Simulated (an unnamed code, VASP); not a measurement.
# YSi in two plane-wave programs

Wanted: the spread between two codes on one cell, functional and k mesh.

Main program and level: unnamed code; plane waves, with VASP 6.6.1 beside it; single point at PBEsol.

## 1. Starting point

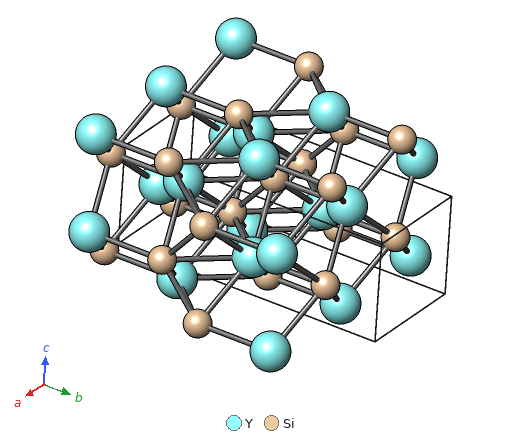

Start, viewed from a free direction; yttrium teal, silicon light orange. 2×1×2 cells are drawn. This picture shows the conventional cell, with its axes. Some periodic images of atoms are drawn too.

As a file:

```
Y Si
1.0
     2.14330   -5.28377    0.00000
     2.14330    5.28377    0.00000
     0.00000    0.00000    3.83365
Y Si
2 2
Direct
  0.85937 0.14063 0.25000
  0.14063 0.85937 0.75000
  0.57552 0.42448 0.25000
  0.42448 0.57552 0.75000
```

## 2. VASP: single point, PBEsol

With cell and atoms fixed, the geometry can't cause a difference; cores, projectors, grids and the points listed under the comparison can.

Lines of VASP's logs that name or quote its potential files are left out.

INCAR

```
SYSTEM = YSi
PREC = Accurate
ENCUT = 400
EDIFF = 1E-05
NELM = 100
ISMEAR = 0
SIGMA = 0.05
LREAL = .FALSE.
ALGO = Normal
GGA = PS
NBANDS = 21
LORBIT = 11
LWAVE = .FALSE.
LCHARG = .FALSE.
KPAR = 4
```

POSCAR

```
YSi
1.0
    2.1432990152     -5.2837738283      0.0000000000
    2.1432990152      5.2837738283      0.0000000000
    0.0000000000      0.0000000000      3.8336549400
Y Si
2 2
Direct
    0.8593721800      0.1406278200      0.2500000000
    0.1406278200      0.8593721800      0.7500000000
    0.5755238800      0.4244761200      0.2500000000
    0.4244761200      0.5755238800      0.7500000000
```

KPOINTS

```
Automatic mesh
0
Gamma
6 6 6
0 0 0
```

The projector-augmented-wave data sets are Y_sv and Si (PBE family, release 64).

Started as:

```console
$ mpirun -np 4 vasp_std
```

Numbers of over 12 decimals in the logs are rounded to 6 here.

The log of the run:

```text
[banner, memory and clock lines left out]
running    4 mpi-ranks, on    1 nodes
 distrk:  each k-point on    1 cores,    4 groups
 distr:  one band on    1 cores,    1 groups

 POSCAR found type information on POSCAR Y Si
 POSCAR found :  2 types and       4 ions
|                                                                             |
|               ----> ADVICE to this user running VASP <----                  |
|                                                                             |
|     You enforced a specific xc type in the INCAR file but a different       |
|     [... a line on the potential file left out ...]
|     I HOPE YOU KNOW WHAT YOU ARE DOING!                                     |
|                                                                             |

 LDA part: xc-table for (Slater+PW92), standard interpolation
 POSCAR, INCAR and KPOINTS ok, starting setup
 FFT: planning ... GRIDC
 FFT: planning ... GRID_SOFT
 FFT: planning ... GRID
 WAVECAR not read
 entering main loop
       N       E                     dE             d eps       ncg     rms          rms(c)
DAV:   1     0.103848340583E+03    0.10385E+03   -0.12510E+04  2184   0.110E+03
DAV:   2    -0.206921563888E+02   -0.12454E+03   -0.11946E+03  2615   0.255E+02
DAV:   3    -0.298614564736E+02   -0.91693E+01   -0.90857E+01  3780   0.457E+01
DAV:   4    -0.301890055395E+02   -0.32755E+00   -0.32638E+00  2831   0.882E+00
DAV:   5    -0.301981998422E+02   -0.91943E-02   -0.91930E-02  3267   0.135E+00    0.402E+01
DAV:   6    -0.289129057912E+02    0.12853E+01   -0.30946E+00  2497   0.769E+00    0.279E+01
DAV:   7    -0.288468694119E+02    0.66036E-01   -0.20399E+00  3253   0.656E+00    0.558E+00
DAV:   8    -0.287948736643E+02    0.51996E-01   -0.48087E-01  2493   0.315E+00    0.141E+00
DAV:   9    -0.287933860866E+02    0.14876E-02   -0.24502E-02  3111   0.891E-01    0.373E-01
DAV:  10    -0.287933106963E+02    0.75390E-04   -0.18244E-03  3107   0.301E-01    0.864E-02
DAV:  11    -0.287932915543E+02    0.19142E-04   -0.10526E-04  2822   0.612E-02    0.379E-02
DAV:  12    -0.287932894363E+02    0.21180E-05   -0.13307E-05  1825   0.227E-02
   1 F= -.28793289E+02 E0= -.28790444E+02  d E =-.569079E-02
```

Parts of OUTCAR (step 2):

```text
ion  position               nearest neighbor table
   1  0.859  0.141  0.250-   4 2.96   4 2.96   4 2.96   4 2.96   3 3.00   3 3.13   3 3.13   2 3.54
                             2 3.54   2 3.69   2 3.69   2 3.69   2 3.69
   2  0.141  0.859  0.750-   3 2.96   3 2.96   3 2.96   3 2.96   4 3.00   4 3.13   4 3.13   1 3.54
                             1 3.54   1 3.69   1 3.69   1 3.69   1 3.69
   3  0.576  0.424  0.250-   4 2.49   4 2.49   2 2.96   2 2.96   2 2.96   2 2.96   1 3.00   1 3.13
                             1 3.13
   4  0.424  0.576  0.750-   3 2.49   3 2.49   1 2.96   1 2.96   1 2.96   1 2.96   2 3.00   2 3.13
                             2 3.13

  LATTYP: Found a base centered orthorhombic cell.
 ALAT       =     4.2865980304
 B/A-ratio  =     2.4652527673
 C/A-ratio  =     0.8943350678

 Subroutine GETGRP returns: Found  8 space group operations
 (whereof  4 operations were pure point group operations)

The static configuration has the point symmetry C_2h.
 The point group associated with its full space group is D_2h.

 Found     52 irreducible k-points:

   k-points           NKPTS =     52   k-points in BZ     NKDIM =     52   number of bands    NBANDS=     21

   dimension x,y,z NGX =    40 NGY =   40 NGZ =   28
   dimension x,y,z NGXF=    80 NGYF=   80 NGZF=   56

   ENCUT  =  400.0 eV  29.40 Ry    5.42 a.u.   9.30  9.30  6.25*2*pi/ulx,y,z

   NELECT =      30.0000    total number of electrons

 k-points in reciprocal lattice and weights: Automatic mesh
   0.00000000  0.00000000  0.00000000       0.005
   0.16666667  0.00000000  0.00000000       0.019
   0.33333333  0.00000000  0.00000000       0.019
   0.50000000 -0.00000000  0.00000000       0.009
   0.16666667  0.16666667  0.00000000       0.009
   0.33333333  0.16666667  0.00000000       0.019
   0.50000000  0.16666667  0.00000000       0.019
  -0.33333333  0.16666667  0.00000000       0.019
  -0.16666667  0.16666667  0.00000000       0.009
[...]
-0.33333333  0.33333333  0.50000000       0.009
   0.50000000  0.50000000  0.50000000       0.005

 average (electrostatic) potential at core
       1 -34.5858       2 -34.5858       3 -83.4156       4 -83.4156

 E-fermi :   5.3953

 k-point     1 :       0.0000    0.0000    0.0000
  band No.  band energies     occupation
    ...
     10      -0.5298      2.00000
     11       2.6179      2.00000
     12       3.0867      2.00000
     13       3.7940      2.00000
     14       4.1588      2.00000
     15       5.6306      0.00000
     16       6.1854      0.00000
     17       7.1855      0.00000
     18       8.0067      0.00000
     19       8.0083      0.00000
    ...

 k-point     2 :       0.1667    0.0000    0.0000
  band No.  band energies     occupation
    ...
     10      -0.3856      2.00000
     11       1.7963      2.00000
     12       3.6359      2.00000
     13       3.6432      2.00000
     14       4.1134      2.00000
     15       5.6827      0.00000
     16       6.1361      0.00000
     17       6.6935      0.00000
     18       7.0598      0.00000
     19       7.9495      0.00000
    ...

 k-point     3 :       0.3333    0.0000    0.0000
  band No.  band energies     occupation
    ...
     10      -0.1037      2.00000
     11       1.2819      2.00000
     12       3.1378      2.00000
     13       3.2948      2.00000
     14       3.8700      2.00000
     15       6.0665      0.00000
     16       6.0962      0.00000
     17       6.6498      0.00000
     18       7.1513      0.00000
     19       7.4396      0.00000
    ...

  Total       -1.7837671     -1.6029028     -0.9987324      0.0000000      0.0000000      0.0000000
  in kB      -32.9138531    -29.5765672    -18.4284890      0.0000000      0.0000000      0.0000000
  external PRESSURE =     -26.9729697 kB  Pullay stress =       0.0000000 kB

  energy-cutoff  :      400.00
  volume of cell :       86.83
      direct lattice vectors                 reciprocal lattice vectors
     2.143299015 -5.283773828  0.000000000     0.233285228 -0.094629334  0.000000000
     2.143299015  5.283773828  0.000000000     0.233285228  0.094629334  0.000000000
     0.000000000  0.000000000  3.833654940     0.000000000  0.000000000  0.260847681

 POSITION                                       TOTAL-FORCE (eV/Angst)
 -----------------------------------------------------------------------------------
      2.14330     -3.79768      0.95841         0.000000     -0.109060     -0.000000
      2.14330      3.79768      2.87524         0.000000      0.109060      0.000000
      2.14330     -0.79810      0.95841         0.000000     -0.015616     -0.000000
      2.14330      0.79810      2.87524         0.000000      0.015616     -0.000000
 -----------------------------------------------------------------------------------
    total drift:                                0.000000     -0.000000     -0.000000

  FREE ENERGIE OF THE ION-ELECTRON SYSTEM (eV)
  ---------------------------------------------------
  free  energy   TOTEN  =       -28.7932894363 eV

  energy  without entropy=      -28.7875986430  energy(sigma->0) =      -28.79044404

 total charge
# of ion       s       p       d       f       tot
--------------------------------------------------
    1        2.184   6.358   1.062   0.027   9.630
    2        2.184   6.358   1.062   0.027   9.630
    3        0.761   0.896   0.000   0.000   1.657
    4        0.761   0.896   0.000   0.000   1.657
--------------------------------------------------
tot          5.890  14.508   2.123   0.054  22.575

[... 3 further parts left out ...]
```

The run ends at a pressure of -2.70 GPa, with forces up to 0.11 eV/Å.

## 3. The unnamed code: single point, PBEsol

The unnamed code runs on its default PAW (the set named soft_2) files.

The same cell, functional, mesh and smearing now go to the unnamed code, which takes its cutoff from its data sets.

input.yaml

```yaml
crystal:
  lattice:
    - [2.1432990152, -5.2837738283, 0.0]
    - [2.1432990152, 5.2837738283, 0.0]
    - [0.0, 0.0, 3.83365494]
  atoms:
    - { symbol: "Y", position: [0.85937218, 0.14062782, 0.25] }
    - { symbol: "Y", position: [0.14062782, 0.85937218, 0.75] }
    - { symbol: Si, position: [0.57552388, 0.42447612, 0.25] }
    - { symbol: Si, position: [0.42447612, 0.57552388, 0.75] }
hamiltonian:
  xc: pbesol
  pseudopotentials: { kind: paw }
kpoints:
  mp_grid: { grid: [6, 6, 6] }
scf:
  occupations: { method: gaussian, width: 0.05 }
  n_extra_bands: 5
output:
  forces: true
  stress: true
  eigenvalues: true
```

Started as:

```console
$ dft run input.yaml --threads 2 --pin off --max-ram 4608MiB --backend cpu --events-out ev --progress --plain --runs-dir out
```

The log of the run:

```text
scf.n_extra_bands = 5 over 15 filled bands (N_el = 30.0): the run solves 20 bands
Engine: dft, aarch64-unknown-linux-gnu
Pseudopotentials: kind: paw
Pseudopotential: Y, paw, valence charge 11, recommended cutoff 420 eV (normal), Y.paw
Pseudopotential: Si, paw, valence charge 4, recommended cutoff 420 eV (normal), Si.paw
Functional definition: PBEsol
  exchange = pbesol_x
  correlation = pbesol_c
Crystal: 4 atoms, lattice volume = 86.830 Å³
Basis set: ecut = 420 eV, 1711 PW (Γ), exchange–correlation on 80×80×54 points (8 copies of the dense FFT grid, shifted against one another)
Bands: 20, of which v1, the nominal top of the filled ones, is band 15 counted from 1 (14 counted from 0)
Symmetry: 8 space group operations
Space group: Cmcm (ITA 63), of the structure as read, at distance tolerance 4.4e-5 Å
k-points: 52 of 216
Non-local potential: Y, projectors of the file, l = 0: 3, l = 1: 2, l = 2: 2, l = 3: 1
Non-local potential: Si, projectors of the file, l = 0: 2, l = 1: 2, l = 2: 2
PAW form: soft (Blöchl's): semilocal exchange-correlation on the pseudo side does not see the compensation charge
PAW frozen core: Y, regenerated for the run's functional, and the local potential with it (the file was generated under x = pbe(κ = 0.804, μ = 0.219515), c = pbe(β = 0.066725))
PAW frozen core: Si, regenerated for the run's functional, and the local potential with it (the file was generated under x = pbe(κ = 0.804, μ = 0.219515), c = pbe(β = 0.066725))
PAW one-centre angular grid: Y, 590 points (default); XC on 64 Gauss nodes
PAW one-centre angular grid: Si, 110 points (default); XC on 64 Gauss nodes
Initial density: superposition of atomic densities (neutral atoms: chi_scale 0, normalization atom), corrected by the library's trained network
Initial wavefunctions: pseudopotential atomic-orbital guess
Functional: x = pbesol(κ = 0.804, μ = 0.123457), c = pbesol(β = 0.046)
SCF iter   1: F=—  HF=-8836.799611 eV  |F-HF|=—  |Δ(HF+E_count)|=         —  Δρ=2.93e-3  dr2=1.12e-2  ethr=1.77e-3  ⟨swp⟩=5.8  Hψ=5309  notcnv=0
preconditioner: auto → Kerker (q_TF=auto, 2.285 Å⁻¹)  [metal: Δε(μ)=0.014 eV  Ē_g=5.805 eV  σ=0.050 eV  W_gap=0.15  n_scr=20 (ndim 8)  ℏωp=14.9 eV  f_vac=0.000  D(μ)=4.50/eV (n_scr^D=40)]
SCF iter   2: F=—  HF=-8836.797001 eV  |F-HF|=—  |Δ(HF+E_count)|=   2.61e-3  Δρ=1.68e-3  dr2=3.53e-3  ethr=3.74e-5  ⟨swp⟩=2.2  Hψ=1977  notcnv=0
SCF iter   3: F=—  HF=-8836.796445 eV  |F-HF|=—  |Δ(HF+E_count)|=   5.56e-4  Δρ=2.74e-4  dr2=1.10e-4  ethr=1.18e-5  ⟨swp⟩=2.0  Hψ=1282  notcnv=0
SCF iter   4: F=—  HF=-8836.796423 eV  |F-HF|=—  |Δ(HF+E_count)|=   2.20e-5  Δρ=8.95e-5  dr2=1.09e-5  ethr=3.66e-7  ⟨swp⟩=2.7  Hψ=1656  notcnv=0
SCF iter   5: F=—  HF=-8836.796419 eV  |F-HF|=—  |Δ(HF+E_count)|=   4.16e-6  Δρ=1.62e-5  dr2=2.78e-7  ethr=3.62e-8  ⟨swp⟩=2.5  Hψ=1595  notcnv=0
SCF iter   6: F=-8836.796419 eV  HF=-8836.796419 eV  |F-HF|=2.63e-9  |Δ(HF+E_count)|=   3.07e-8  Δρ=2.69e-6  dr2=7.16e-9  ethr=3.33e-10  ⟨swp⟩=6.5  Hψ=4231  notcnv=0
SCF 1 converged in 6 iterations: F = -8836.796419 eV  dr2 = 7.16e-9
  greatest PAW one-centre occupation: 0.992 electrons in one spin orbital (limit 2), on the Y atom at site 1 (counted from 0), in its partial waves of l = 0
SCF converged after 6 iterations
Free energy (F): -8836.796419 eV
Harris-Foulkes:  -8836.796419 eV  (|F-HF|=2.63e-9)
Internal energy: -8836.790706 eV  (E = F + TS)
E sigma→0 (E₀):  -8836.793563 eV
Entropy (-TS):   -0.005713 eV (-1.428 meV/atom)
Fermi energy:    10.337559 eV
--- Per-component energies (eV) ---
  E_band       = -175.856843
  E_kinetic    = 693.730604
  E_local      = -1191.379133  (includes V_loc(G=0)·N_el)
  E_nonlocal   = 153.799145
  E_hartree    = 387.756645
  E_xc         = -455.553899
  E_vxc        = -493.689797  (∫ρ·V_xc dr)
  E_paw        = -6544.484157  (= ΣΔE_a)
  E_vpaw       = -113.831399  (= ΣTr[D̂ρ^β])
  E_aug_tail   = 0.000016  (compensation charges beyond the density's cutoff)
  E_ewald      = -1881.020594
  E_core_change = 0.360667  (= ΣΔE_core)
  E_smearing   = -0.005713  (= −TS)
  E_closure    = 0.000000  (closes the sum)
  Σ components = -8836.796419   (vs F -8836.796419, Δ=0.00e0)
--- Forces (eV/Å), atoms counted from 1 ---
  atom   1  Y      0.00000000    -0.10747596     0.00000000
  atom   2  Y      0.00000000     0.10747596     0.00000000
  atom   3  Si     0.00000000    -0.01636082     0.00000000
  atom   4  Si     0.00000000     0.01636082     0.00000000
  max |Σ_I F_I| component: 1.73e-17 eV/Å
--- Stress (GPa, compression-positive) ---
       -3.283531       0.000000       0.000000
        0.000000      -2.944711       0.000000
        0.000000       0.000000      -1.840344
  P = ⅓ Tr σ = -2.6895 GPa (-26.895 kbar)
--- Band table (eV; the first three rows and the last of 52) ---
  k-point 0: bands = [... 11 lower, 8.0274, 8.7328, 9.1010, 10.5728, 11.1252, 12.1281, 12.9514, 12.9531, ... 1 higher]
  k-point 1: bands = [... 11 lower, 7.8029, 8.0024, 10.1334, 10.2874, 10.3082, 11.7655, 12.5568, 12.9542, ... 1 higher]
  k-point 2: bands = [... 11 lower, 8.0145, 8.2485, 8.9765, 9.2341, 10.1589, 12.5455, 12.6392, 13.2396, ... 1 higher]
  k-point 51: bands = [... 11 lower, 6.5270, 8.7231, 8.7231, 10.3228, 10.3228, 11.9104, 11.9104, 12.3826, ... 1 higher]
```

Run time: 2.5 s. Hardware: 2 threads of Arm Neoverse V2, shared host; peak memory 0.38 GiB; 4.4 s of CPU time.

Reading the cycles: dr2 is the Hartree energy of the density residual (eV), the measure of convergence; HF is the Harris–Foulkes estimate of the energy, which meets the free energy F at convergence.

The run ends at a pressure of -2.69 GPa, with forces up to 0.11 eV/Å.

## 4. Comparison

Known differences besides the PAW data sets themselves: the cutoff is 420 eV in the unnamed code and 400 eV in VASP; the unnamed code makes its cores anew for this functional, VASP keeps those of its PBE data sets; VASP leaves aspherical gradient terms in its spheres out (LASPH is not set), the unnamed code keeps them. Total energies have different zeros and are not compared.

Both answers:

| quantity | unnamed code | VASP | difference |
| --- | --- | --- | --- |
| pressure (GPa) | -2.69 | -2.70 | +0.01 |

Forces (eV/Å; atoms numbered as in POSCAR):

| atom | unnamed code x, y, z | VASP x, y, z |
| --- | --- | --- |
| Y1 | 0.000, -0.107, 0.000 | 0.000, -0.109, 0.000 |
| Y2 | 0.000, 0.107, 0.000 | 0.000, 0.109, 0.000 |
| Si3 | 0.000, -0.016, 0.000 | 0.000, -0.016, 0.000 |
| Si4 | 0.000, 0.016, 0.000 | 0.000, 0.016, 0.000 |

The forces differ by 0.7 meV/Å r.m.s., which is 1.6 % of the r.m.s. force of 0.04 eV/Å (both taken over all components). The unnamed code's pressure holds a Pulay correction of 0.01 GPa; VASP's holds none.

## 5. Outcome

```
r.m.s. force difference (single point, PBEsol) : 0.71 meV/Å
```

**Reading.** The r.m.s. force difference is 0.71 meV/Å (single point, PBEsol), within the 12 meV/Å picked in this series as the mark of a large difference. How closely two codes agree says nothing of how well the functional describes the real material.

[Lines on the potential files, build, host, timing and source positions are cut from VASP's logs without a mark.]

[Logs are printed without paths, hosts, clocks, repeated set-up lines and the standing remarks that a program may print on its own settings, such as how far it seeks lower states.]

[Hosts, paths, dates, database ids (printed as entryN), source tags and the programs' standing remarks are cut or masked in the printed files.]
